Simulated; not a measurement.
# Magnons of Cr₂O₃

Eskolaite (Cr₂O₃, space group R3̄c, No. 167), a = 4.957 Å and c = 13.592 Å. Magnons computed with PBEsol with a Hubbard term (U − J = 3.5 eV on Cr, a chosen value on which the result depends), from exchange couplings between the atomic moments.

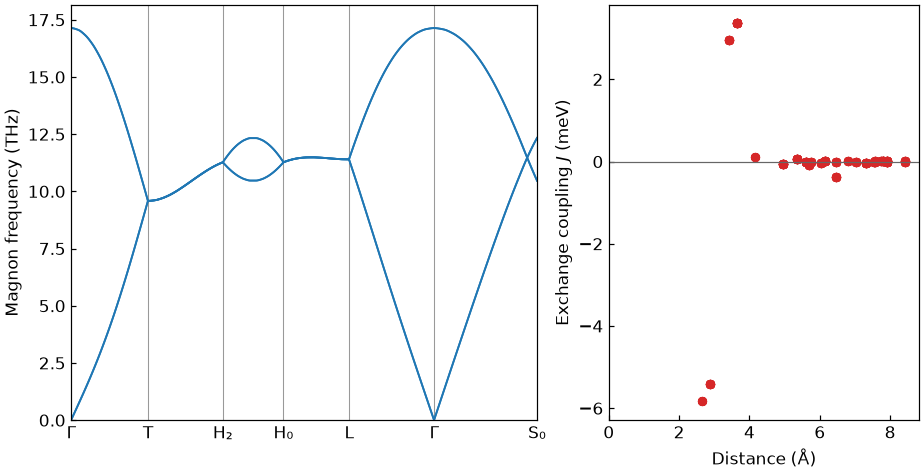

The order computed is antiferromagnetic, with moments of 2.40 μB on Cr. It is the lowest of the few orders that were tried for this material, which needn't be the order found in nature. Four branches, one for each magnetic atom of the cell and coinciding in pairs, reach up to 17.13 THz, at Γ. From Γ towards T the energy starts out roughly in proportion to the wavevector, as it should in an antiferromagnet. The right-hand panel shows the strongest couplings. The largest, −5.8 meV between Cr atoms 2.65 Å apart, favours antiparallel moments. Energies are minus the sum of J e·e′ over all pairs, each counted twice, with unit vectors e. The energy of a magnon is set by couplings divided by the moment that turns. Here that is 2.9 μB an atom, more than the 2.4 μB inside the region counted as the atom: part of the spin density lies outside it. Spin–orbit coupling, which would open a small gap at Γ, is left out.

Run time: 26 min on 8 threads of Arm Neoverse V2, shared host (SCF, exchange couplings and bands, from a saved state, PBEsol+U, spin-polarised, Cr2O3, 10 atoms, k-mesh 8×8×8, cutoff 420 eV). The earlier runs whose files it reads are not counted.
